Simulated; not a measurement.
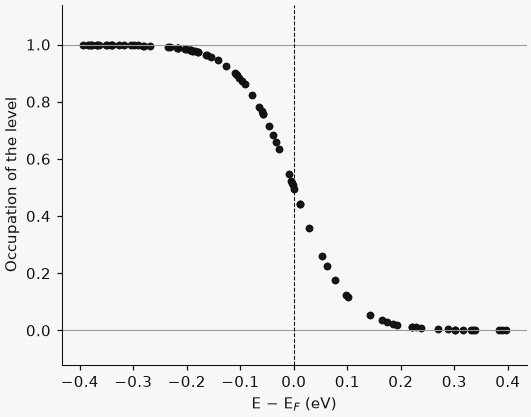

Occupations of the one-electron levels of the k mesh against their energy, from a run on LaNi$_{2}$Ge$_{2}$, space group I4/mmm, 5 atoms in the cell, with the program.

Name the smearing function and its width.

Fermi-Dirac smearing with a width of 0.05 eV. The occupations stay between 0 and 1 and have long exponential tails; the slope at the Fermi level is 1/(4 × width).

The run behind this (5 atoms in its input) took 6.6 min of wall time on one thread of Arm Neoverse V2. The host was shared, and the program was a development build.
